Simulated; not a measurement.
**C₄H₁₀O₂: single points with varied inputs**

Aim: run C₄H₁₀O₂ under a spread of inputs, and see what each costs and gives.

The runs use an electronic-structure code, Gaussian basis; the settings change from run to run.

## Step 1: The molecule

The structure was relaxed beforehand with PBE0-D4 in a triple-zeta def2 set.

SMILES `COC(C)OC`, 16 atoms, charge 0, spin multiplicity 1.

Atoms are counted from 1 here; the program's logs count them from 0.

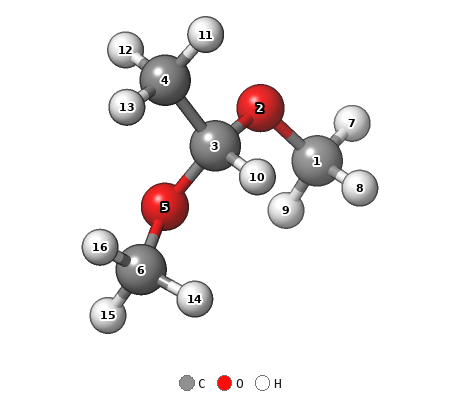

The structure; carbon grey, oxygen red, hydrogen white; atoms are numbered from 1 in the order of the file.

## Step 2: RPBE/def2-mTZVP

This run has charge -1, multiplicity 2, a grid of angular degree 47.

Contents of in.yaml:

```yaml
crystal:
  periodic: [false, false, false]
  atoms:
    - {symbol: C, position_ang: [-1.256136, -1.374085, 1.286872]}
    - {symbol: O, position_ang: [-0.383336, -1.469037, 0.186315]}
    - {symbol: C, position_ang: [0.306369, -0.301101, -0.081587]}
    - {symbol: C, position_ang: [1.312683, -0.597057, -1.165679]}
    - {symbol: O, position_ang: [-0.620998, 0.684441, -0.479368]}
    - {symbol: C, position_ang: [-0.180935, 1.999011, -0.280663]}
    - {symbol: H, position_ang: [-1.674816, -2.367114, 1.447340]}
    - {symbol: H, position_ang: [-0.715254, -1.064370, 2.191705]}
    - {symbol: H, position_ang: [-2.065765, -0.664358, 1.097253]}
    - {symbol: H, position_ang: [0.809142, 0.058276, 0.838448]}
    - {symbol: H, position_ang: [2.023682, -1.351221, -0.825774]}
    - {symbol: H, position_ang: [0.788908, -0.970780, -2.046666]}
    - {symbol: H, position_ang: [1.864605, 0.304644, -1.435976]}
    - {symbol: H, position_ang: [0.109889, 2.173527, 0.764804]}
    - {symbol: H, position_ang: [-1.011815, 2.659409, -0.529272]}
    - {symbol: H, position_ang: [0.670776, 2.257217, -0.923452]}
basis:
  gaussian: {orbitals: def2-mTZVP, final_grid: {core_spheres: 20, valence_spheres: 16, degree: 47}}
total_charge: -1
magnetization: {spin_polarized: true, initial_magnetization: 1}
hamiltonian: {xc: {name: RPBE}}
```

The run is started by

```console
$ dft run in.yaml --threads 2 --pin off --events-out ev --progress --plain --max-ram 22528MiB --backend cpu
```

The log of the run:

```text
Functional definition: RPBE
  name "RPBE"
  cite "Hammer, Hansen & Nørskov, Phys. Rev. B 59, 7413 (1999) doi:10.1103/PhysRevB.59.7413"
  cite "Perdew, Burke & Ernzerhof, Phys. Rev. Lett. 77, 3865 (1996) doi:10.1103/PhysRevLett.77.3865"
  parameter kappa = 0.804
  parameter beta = 0.06672455060314922
  exchange = rpbe_x(kappa = kappa, mu = beta*pi^2/3)
  correlation = pbe_c(beta = beta)
1480 factors; their error is unknown
mean field evaluation 1: about -8395.3738 eV, gradient 4.5e1 eV
mean field evaluation 2: about -8385.4378 eV, gradient 5.9e1 eV
mean field evaluation 4: about -8404.0254 eV, gradient 9.7e0 eV
mean field evaluation 8: about -8404.9238 eV, gradient 1.8e-1 eV
mean field evaluation 16: about -8404.8222 eV, gradient 4.0e-3 eV
mean field evaluation 32: about -8402.9417 eV, gradient 4.9e0 eV
mean field -8404.82215342 eV, -308.8715171451 hartree, gradient 3.4e-5 eV, S^2 0.750738; 5 other end points of the search recorded, 0 dependent functions left out
reference -8404.82220858 eV, -308.8715191720 hartree; 26, 25 occupied and 128, 129 virtual orbitals, 1480 factors
Total energy: -8404.82220858 eV, -308.8715191720 hartree
```

Run time: 15 s. Hardware: 2 threads of AMD EPYC 7R13, shared host; peak memory 0.41 GiB.

⟨S²⟩ 0.751.

## Step 3: BLYP/aug-cc-pVTZ

This run has atoms shaken by 0.03 Å, D3(BJ) dispersion.

Contents of in.yaml:

```yaml
crystal:
  periodic: [false, false, false]
  atoms:
    - {symbol: C, position_ang: [-1.257653, -1.378663, 1.294166]}
    - {symbol: O, position_ang: [-0.385650, -1.421493, 0.190522]}
    - {symbol: C, position_ang: [0.293184, -0.276055, -0.069416]}
    - {symbol: C, position_ang: [1.337566, -0.590209, -1.164778]}
    - {symbol: O, position_ang: [-0.582845, 0.762237, -0.450206]}
    - {symbol: C, position_ang: [-0.169374, 2.022152, -0.264834]}
    - {symbol: H, position_ang: [-1.668750, -2.394813, 1.450878]}
    - {symbol: H, position_ang: [-0.698813, -1.090047, 2.194437]}
    - {symbol: H, position_ang: [-2.022919, -0.706335, 1.098069]}
    - {symbol: H, position_ang: [0.796574, 0.042129, 0.827646]}
    - {symbol: H, position_ang: [2.093345, -1.302004, -0.845821]}
    - {symbol: H, position_ang: [0.769194, -0.951036, -2.048427]}
    - {symbol: H, position_ang: [1.899583, 0.280947, -1.458946]}
    - {symbol: H, position_ang: [0.089077, 2.226595, 0.845781]}
    - {symbol: H, position_ang: [-1.032888, 2.626950, -0.581008]}
    - {symbol: H, position_ang: [0.708350, 2.255476, -0.883463]}
basis:
  gaussian: {orbitals: aug-cc-pVTZ}
hamiltonian: {xc: {name: BLYP}, dispersion: d3bj}
output: {forces: true}
```

The run is started by

```console
$ dft run in.yaml --threads 2 --pin off --events-out ev --progress --plain --max-ram 22528MiB --backend cuda --devices 0, --max-vram 18GiB
```

The log of the run:

```text
Functional definition: BLYP
  name "BLYP"
  cite "Becke, Phys. Rev. A 38, 3098 (1988) doi:10.1103/PhysRevA.38.3098"
  cite "Lee, Yang & Parr, Phys. Rev. B 37, 785 (1988) doi:10.1103/PhysRevB.37.785"
  parameter beta = 0.0042
  parameter a = 0.04918
  parameter b = 0.132
  parameter c = 0.2533
  parameter d = 0.349
  exchange = b88_x(beta = beta)
  correlation = lyp_c(a = a, b = b, c = c, d = d)
1866 factors; their error is unknown
mean field evaluation 1: about -8383.7079 eV, gradient 9.7e1 eV
mean field evaluation 2: about -8294.9757 eV, gradient 2.0e2 eV
mean field evaluation 4: about -8404.0324 eV, gradient 1.4e1 eV
mean field evaluation 8: about -8404.4109 eV, gradient 2.7e-1 eV
mean field evaluation 16: about -8404.3537 eV, gradient 1.1e-2 eV
mean field -8404.35374922 eV, -308.8543036082 hartree, gradient 3.4e-5 eV, S^2 0.000000; 0 other end points of the search recorded, 0 dependent functions left out
the calculation of the forces begins
reference -8404.35423490 eV, -308.8543214565 hartree; 25, 25 occupied and 481, 481 virtual orbitals, 1866 factors
Total energy: -8404.95062714 eV, -308.8762384673 hartree
Atom 0 at    -1.257653    -1.378663     1.294166 Å, force     0.887482    -1.524431     0.943418 eV/Å
Atom 1 at    -0.385650    -1.421493     0.190522 Å, force    -0.380922    -1.693018    -0.805929 eV/Å
Atom 2 at     0.293184    -0.276055    -0.069416 Å, force     1.745847     0.238731    -0.651745 eV/Å
Atom 3 at     1.337566    -0.590209    -1.164778 Å, force    -0.843436    -0.084634    -0.409247 eV/Å
Atom 4 at    -0.582845     0.762237    -0.450206 Å, force    -1.709866    -2.837876    -0.742664 eV/Å
Atom 5 at    -0.169374     2.022152    -0.264834 Å, force     0.638725     2.493323     1.349364 eV/Å
Atom 6 at    -1.668750    -2.394813     1.450878 Å, force     0.176307     0.340908    -0.158191 eV/Å
Atom 7 at    -0.698813    -1.090047     2.194437 Å, force    -0.044187     0.115665     0.230791 eV/Å
Atom 8 at    -2.022919    -0.706335     1.098069 Å, force    -1.732263     1.403351    -0.128250 eV/Å
Atom 9 at     0.796574     0.042129     0.827646 Å, force     0.568871     0.516125     0.984032 eV/Å
Atom 10 at     2.093345    -1.302004    -0.845821 Å, force    -0.126626    -0.470428     0.186580 eV/Å
Atom 11 at     0.769194    -0.951036    -2.048427 Å, force     0.427293    -0.038292     0.313856 eV/Å
Atom 12 at     1.899583     0.280947    -1.458946 Å, force     0.075524     0.716698    -0.125087 eV/Å
Atom 13 at     0.089077     2.226595     0.845781 Å, force    -0.238720     0.024330    -1.191755 eV/Å
Atom 14 at    -1.032888     2.626950    -0.581008 Å, force     0.386082     0.434063     0.206047 eV/Å
Atom 15 at     0.708350     2.255476    -0.883463 Å, force     0.169889     0.365483    -0.001218 eV/Å
Dipole moment:     0.121967     0.160353     0.204603 e Å
```

Wall time 4.9 s (1 × H100 (card shared with other runs) with 2 threads of AMD EPYC 7R13, shared host); peak host memory 1.1 GiB.

Largest force 3.395 eV/Å, dipole 1.38 D.

## Step 4: r2SCAN50/def2-SVPD

This run has multiplicity 3, D4 dispersion, high accuracy.

Contents of in.yaml:

```yaml
crystal:
  periodic: [false, false, false]
  atoms:
    - {symbol: C, position_ang: [-1.256136, -1.374085, 1.286872]}
    - {symbol: O, position_ang: [-0.383336, -1.469037, 0.186315]}
    - {symbol: C, position_ang: [0.306369, -0.301101, -0.081587]}
    - {symbol: C, position_ang: [1.312683, -0.597057, -1.165679]}
    - {symbol: O, position_ang: [-0.620998, 0.684441, -0.479368]}
    - {symbol: C, position_ang: [-0.180935, 1.999011, -0.280663]}
    - {symbol: H, position_ang: [-1.674816, -2.367114, 1.447340]}
    - {symbol: H, position_ang: [-0.715254, -1.064370, 2.191705]}
    - {symbol: H, position_ang: [-2.065765, -0.664358, 1.097253]}
    - {symbol: H, position_ang: [0.809142, 0.058276, 0.838448]}
    - {symbol: H, position_ang: [2.023682, -1.351221, -0.825774]}
    - {symbol: H, position_ang: [0.788908, -0.970780, -2.046666]}
    - {symbol: H, position_ang: [1.864605, 0.304644, -1.435976]}
    - {symbol: H, position_ang: [0.109889, 2.173527, 0.764804]}
    - {symbol: H, position_ang: [-1.011815, 2.659409, -0.529272]}
    - {symbol: H, position_ang: [0.670776, 2.257217, -0.923452]}
basis:
  gaussian: {orbitals: def2-SVPD}
magnetization: {spin_polarized: true, initial_magnetization: 2}
hamiltonian: {xc: {name: r2SCAN50}, dispersion: d4}
accuracy: high
output: {forces: true}
```

The run is started by

```console
$ dft run in.yaml --threads 2 --pin off --events-out ev --progress --plain --max-ram 22528MiB --backend cpu
```

The log of the run:

```text
Functional definition: r2SCAN50
  name "r2SCAN50"
  cite "Bursch, Neugebauer, Ehlert & Grimme, J. Chem. Phys. 156, 134105 (2022) doi:10.1063/5.0086040"
  cite "Furness, Kaplan, Ning, Perdew & Sun, J. Phys. Chem. Lett. 11, 8208 (2020) doi:10.1021/acs.jpclett.0c02405"
  cite "Furness, Kaplan, Ning, Perdew & Sun, J. Phys. Chem. Lett. 11, 9248 (2020) doi:10.1021/acs.jpclett.0c03077"
  parent r2scan
  parameter a = 0.5
  parameter k0 = 0.174
  parameter k1 = 0.065
  parameter a1 = 4.9479
  exchange = (1 - a)*r2scan_x(k0 = k0, k1 = k1, a1 = a1) + a*exact_x
  correlation = r2scan_c
4203 factors; integrals over basis functions are off by at most 3.3e-9 eV
mean field evaluation 1: about -8379.4107 eV, gradient 3.0e1 eV
mean field evaluation 2: about -8381.1429 eV, gradient 2.8e1 eV
mean field evaluation 4: about -8384.6136 eV, gradient 2.3e0 eV
mean field evaluation 8: about -8384.9235 eV, gradient 7.5e-1 eV
mean field evaluation 16: about -8384.9893 eV, gradient 4.7e-2 eV
mean field evaluation 32: about -8384.9896 eV, gradient 4.6e-5 eV
mean field -8384.98955405 eV, -308.1426825612 hartree, gradient 9.6e-8 eV, S^2 2.010042; 6 other end points of the search recorded, 0 dependent functions left out
the calculation of the forces begins
reference -8384.98955666 eV, -308.1426826573 hartree; 26, 24 occupied and 180, 182 virtual orbitals, 4203 factors
Total energy: -8385.08681969 eV, -308.1462570078 hartree
Atom 0 at    -1.256136    -1.374085     1.286872 Å, force     0.095099    -0.202618     0.320138 eV/Å
Atom 1 at    -0.383336    -1.469037     0.186315 Å, force     0.237802     1.364728    -0.240803 eV/Å
Atom 2 at     0.306369    -0.301101    -0.081587 Å, force    -0.015221    -2.888785     0.846206 eV/Å
Atom 3 at     1.312683    -0.597057    -1.165679 Å, force    -0.122793     0.555020    -0.814938 eV/Å
Atom 4 at    -0.620998     0.684441    -0.479368 Å, force     1.132208     0.810702     0.362600 eV/Å
Atom 5 at    -0.180935     1.999011    -0.280663 Å, force    -1.529756     1.049098    -0.329938 eV/Å
Atom 6 at    -1.674816    -2.367114     1.447340 Å, force     0.033824     0.090102    -0.077533 eV/Å
Atom 7 at    -0.715254    -1.064370     2.191705 Å, force    -0.105256    -0.017204    -0.218494 eV/Å
Atom 8 at    -2.065765    -0.664358     1.097253 Å, force     0.032823    -0.025880    -0.013576 eV/Å
Atom 9 at     0.809142     0.058276     0.838448 Å, force    -0.217528     0.344797    -0.254548 eV/Å
Atom 10 at     2.023682    -1.351221    -0.825774 Å, force    -0.252992     0.005578     0.363719 eV/Å
Atom 11 at     0.788908    -0.970780    -2.046666 Å, force     0.091239     0.020728     0.102132 eV/Å
Atom 12 at     1.864605     0.304644    -1.435976 Å, force     0.003917    -0.002512     0.031188 eV/Å
Atom 13 at     0.109889     2.173527     0.764804 Å, force     0.231783    -0.503150     0.311356 eV/Å
Atom 14 at    -1.011815     2.659409    -0.529272 Å, force    -0.106202    -0.152296    -0.115695 eV/Å
Atom 15 at     0.670776     2.257217    -0.923452 Å, force     0.491055    -0.448308    -0.271813 eV/Å
Dipole moment:    -0.045232    -0.420855    -0.165142 e Å
```

It took 1.8 min on 2 threads of AMD EPYC 7R13, shared host; peak memory 2 GiB.

Largest force 3.010 eV/Å, dipole 2.18 D, ⟨S²⟩ 2.010.

## Step 5: PBE/cc-pVTZ-DK

Set apart from the defaults: density fitting with cc-pVTZ-jkfit.

Edit in.yaml of step 4 so:

```diff
@@ -20,6 +20,3 @@
 basis:
-  gaussian: {orbitals: def2-SVPD}
-magnetization: {spin_polarized: true, initial_magnetization: 2}
-hamiltonian: {xc: {name: r2SCAN50}, dispersion: d4}
-accuracy: high
-output: {forces: true}
+  gaussian: {orbitals: cc-pVTZ-DK, fitting: {mean_field: cc-pVTZ-jkfit}}
+hamiltonian: {xc: {name: PBE}}
```

The run is started by

```console
$ dft run in.yaml --threads 2 --pin off --events-out ev --progress --plain --max-ram 22528MiB --backend cuda --devices 0, --max-vram 18GiB
```

The log of the run:

```text
Functional definition: PBE
  name "PBE"
  cite "Perdew, Burke & Ernzerhof, Phys. Rev. Lett. 77, 3865 (1996) doi:10.1103/PhysRevLett.77.3865"
  parent pbe
  parameter kappa = 0.804
  parameter beta = 0.06672455060314922
  exchange = pbe_x(kappa = kappa, mu = beta*pi^2/3)
  correlation = pbe_c(beta = beta)
774 factors; integrals over basis functions are off by at most 6.9e-1 eV
mean field evaluation 1: about -8386.8407 eV, gradient 8.3e1 eV
mean field evaluation 2: about -8366.2069 eV, gradient 1.2e2 eV
mean field evaluation 4: about -8401.7129 eV, gradient 1.0e1 eV
mean field evaluation 8: about -8401.8942 eV, gradient 3.0e-1 eV
mean field evaluation 16: about -8401.8944 eV, gradient 7.5e-5 eV
mean field -8401.89442876 eV, -308.7639252485 hartree, gradient 7.4e-5 eV, S^2 0.000000; 0 other end points of the search recorded, 0 dependent functions left out
reference -8401.89447650 eV, -308.7639270029 hartree; 25, 25 occupied and 295, 295 virtual orbitals, 774 factors
Total energy: -8401.89447650 eV, -308.7639270029 hartree
Relativity: scalar
```

It took 2.9 s on 1 × H100 (card shared with other runs) with 2 threads of AMD EPYC 7R13, shared host; peak host memory 0.8 GiB.

## Step 6: wB97X/def2-TZVPD

This run has a point charge of -1.00 e beside it, relativity set to scalar.

Edit in.yaml of step 5 so:

```diff
@@ -20,3 +20,4 @@
 basis:
-  gaussian: {orbitals: cc-pVTZ-DK, fitting: {mean_field: cc-pVTZ-jkfit}}
-hamiltonian: {xc: {name: PBE}}
+  gaussian: {orbitals: def2-TZVPD, point_charges: [{charge: -1.00, position_ang: [6.834, -0.500, -0.245]}]}
+hamiltonian: {xc: {name: wB97X}, pseudopotentials: {relativity: scalar}}
+output: {forces: true}
```

Same command.

The log of the run:

```text
Functional definition: wB97X
  name "wB97X"
  cite "Chai & Head-Gordon, J. Chem. Phys. 128, 084106 (2008) doi:10.1063/1.2834918"
  cite "Becke, J. Chem. Phys. 107, 8554 (1997) doi:10.1063/1.475007"
  parameter omega = 0.3/bohr
  parameter cx = 0.157706
  parameter cx1 = 0.726479
  parameter cx2 = 1.04760
  parameter cx3 = -5.70635
  parameter cx4 = 13.2794
  parameter css1 = -4.33879
  parameter css2 = 18.2308
  parameter css3 = -31.7430
  parameter css4 = 17.2901
  parameter cos1 = 2.37031
  parameter cos2 = -11.3995
  parameter cos3 = 6.58405
  parameter cos4 = -3.78132
  # The coefficients of nought are those of the uniform gas.
  exchange = spin_sum(e_x_unif_sr(omega)*poly(b97_u_x, 1 - cx, cx1, cx2, cx3, cx4)) + cx*exact_x_sr(omega)
      + exact_x_lr(omega)
  correlation = spin_sum(e_c_pw_same_spin*poly(b97_u_same, 1, css1, css2, css3, css4))
      + integral(e_c_pw_opposite_spin*poly(b97_u_opposite, 1, cos1, cos2, cos3, cos4))
1574 factors; their error is unknown
639 factors; integrals over basis functions are off by at most 3.7e-6 eV
mean field evaluation 1: about -8404.7760 eV, gradient 5.4e1 eV
mean field evaluation 2: about -8406.6178 eV, gradient 4.8e1 eV
mean field evaluation 4: about -8410.3675 eV, gradient 2.0e0 eV
mean field evaluation 8: about -8410.3802 eV, gradient 1.1e-1 eV
mean field evaluation 16: about -8410.3351 eV, gradient 7.9e-4 eV
mean field -8410.33506089 eV, -309.0741127579 hartree, gradient 3.3e-5 eV, S^2 0.000000; 0 other end points of the search recorded, 0 dependent functions left out
the calculation of the forces begins
reference -8410.33501593 eV, -309.0741111055 hartree; 25, 25 occupied and 293, 293 virtual orbitals, 1574 factors
Total energy: -8410.33501593 eV, -309.0741111055 hartree
Relativity: scalar
Atom 0 at    -1.256136    -1.374085     1.286872 Å, force    -0.008133    -0.047657     0.050219 eV/Å
Atom 1 at    -0.383336    -1.469037     0.186315 Å, force    -0.228288    -0.144280     0.091641 eV/Å
Atom 2 at     0.306369    -0.301101    -0.081587 Å, force     0.410280     0.028356    -0.036591 eV/Å
Atom 3 at     1.312683    -0.597057    -1.165679 Å, force     0.061272    -0.014395    -0.021422 eV/Å
Atom 4 at    -0.620998     0.684441    -0.479368 Å, force    -0.246818     0.046393    -0.030790 eV/Å
Atom 5 at    -0.180935     1.999011    -0.280663 Å, force     0.067607     0.179407    -0.007521 eV/Å
Atom 6 at    -1.674816    -2.367114     1.447340 Å, force     0.002864     0.010345     0.006938 eV/Å
Atom 7 at    -0.715254    -1.064370     2.191705 Å, force    -0.004593    -0.007416    -0.027975 eV/Å
Atom 8 at    -2.065765    -0.664358     1.097253 Å, force     0.002240     0.003161    -0.004963 eV/Å
Atom 9 at     0.809142     0.058276     0.838448 Å, force    -0.034355    -0.042936    -0.053893 eV/Å
Atom 10 at     2.023682    -1.351221    -0.825774 Å, force     0.019592     0.096959    -0.021979 eV/Å
Atom 11 at     0.788908    -0.970780    -2.046666 Å, force    -0.024141     0.007309     0.013541 eV/Å
Atom 12 at     1.864605     0.304644    -1.435976 Å, force     0.038529    -0.067114     0.033440 eV/Å
Atom 13 at     0.109889     2.173527     0.764804 Å, force     0.000389    -0.014568    -0.037180 eV/Å
Atom 14 at    -1.011815     2.659409    -0.529272 Å, force     0.000172    -0.006685     0.003655 eV/Å
Atom 15 at     0.670776     2.257217    -0.923452 Å, force    -0.022638    -0.038038     0.041417 eV/Å
Dipole moment:     0.362497     0.261180     0.213727 e Å
```

Run time: 7.5 s. Hardware: 1 × H100 (card shared with other runs) with 2 threads of AMD EPYC 7R13, shared host; peak host memory 0.97 GiB.

Largest force 0.413 eV/Å, dipole 2.38 D.

## Step 7: BLYP/def2-mTZVPP

Options: finite nuclei, a point charge of 1.00 e beside it, D4 dispersion, high accuracy.

Edit in.yaml of step 6 so:

```diff
@@ -20,4 +20,4 @@
 basis:
-  gaussian: {orbitals: def2-TZVPD, point_charges: [{charge: -1.00, position_ang: [6.834, -0.500, -0.245]}]}
-hamiltonian: {xc: {name: wB97X}, pseudopotentials: {relativity: scalar}}
-output: {forces: true}
+  gaussian: {orbitals: def2-mTZVPP, nuclear_model: gaussian, point_charges: [{charge: 1.00, position_ang: [5.064, 0.964, 0.635]}]}
+hamiltonian: {xc: {name: BLYP}, dispersion: d4}
+accuracy: high
```

The run is started by

```console
$ dft run in.yaml --threads 2 --pin off --events-out ev --progress --plain --max-ram 22528MiB --backend cpu
```

The log of the run:

```text
Functional definition: BLYP
  name "BLYP"
  cite "Becke, Phys. Rev. A 38, 3098 (1988) doi:10.1103/PhysRevA.38.3098"
  cite "Lee, Yang & Parr, Phys. Rev. B 37, 785 (1988) doi:10.1103/PhysRevB.37.785"
  parameter beta = 0.0042
  parameter a = 0.04918
  parameter b = 0.132
  parameter c = 0.2533
  parameter d = 0.349
  exchange = b88_x(beta = beta)
  correlation = lyp_c(a = a, b = b, c = c, d = d)
3965 factors; integrals over basis functions are off by at most 3.0e-8 eV
mean field evaluation 1: about -8387.8871 eV, gradient 8.8e1 eV
mean field evaluation 2: about -8358.2283 eV, gradient 1.4e2 eV
mean field evaluation 4: about -8404.1488 eV, gradient 1.0e1 eV
mean field evaluation 8: about -8404.3336 eV, gradient 2.3e-1 eV
mean field evaluation 16: about -8404.3337 eV, gradient 4.1e-5 eV
mean field -8404.33372831 eV, -308.8535678535 hartree, gradient 2.2e-8 eV, S^2 0.000000; 0 other end points of the search recorded, 0 dependent functions left out
reference -8404.33379240 eV, -308.8535702086 hartree; 25, 25 occupied and 149, 149 virtual orbitals, 3965 factors
Total energy: -8404.97355752 eV, -308.8770811433 hartree
```

It took 14 s on 2 threads of AMD EPYC 7R13, shared host; peak memory 0.91 GiB.

(Continued in part 2 of 2.)
